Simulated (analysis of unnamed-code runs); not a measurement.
# Levels of V_Cl in a monolayer of InClO

A Cl vacancy (V_Cl) in a single layer of InClO, cut from the Pmmn crystal, in a cell of 72 atoms before the defect (PBE). Dots mark filled levels, one electron each.

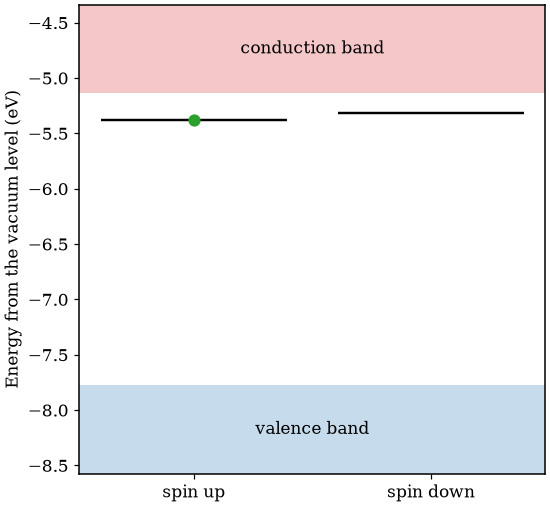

The host's gap runs from 7.77 to 5.14 eV below the vacuum, so it is 2.64 eV wide. Gaps by PBE fall short of measured ones as a rule, and spin–orbit coupling, left out here, shifts the band edges too. More than 0.15 eV from its edges the defect has one filled level, 2.39 eV (spin up) above the valence edge, and one empty one, 2.46 eV (spin down) above the valence edge. With a total moment of 1 μB the two spins have different levels. The neutral defect costs 2.64 eV if Cl is exchanged with the pure element, which is one end of the range of conditions. Only a total moment of 1 μB was run, so a state with another moment may lie lower. The layer was cut from the bulk crystal; whether it can stand alone isn't tested. These are one-particle levels of the neutral defect at the zone centre; they show where charge could go, not at which Fermi level the charge changes.

Unless a measurement is named, the values are calculated.

Wall times in the study that this comes from, which may hold more runs than are used here (cutoff 420 eV), all on 4 threads of Arm Neoverse V2, shared host:

| run | level | formula | atoms | k-mesh | wall time |
| --- | --- | --- | --- | --- | --- |
| cell relaxation | PBE | InClO | 6 | 8×9×1 | 48 s |
| SCF | PBE | InClO | 72 | 1×1×1 | 21 s |
| relaxation of atoms | PBE | InClO | 72 | 1×1×1 | 95 s |
| SCF and bands | PBE | InClO | 6 | 3×4×1 | 11 s |
| relaxation of atoms | PBE, spin-polarised | In24Cl23O24 | 71 | 1×1×1 | 5.1 min |
| SCF and DOS | PBE, spin-polarised | In24Cl23O24 | 71 | 1×1×1 | 4.2 min |
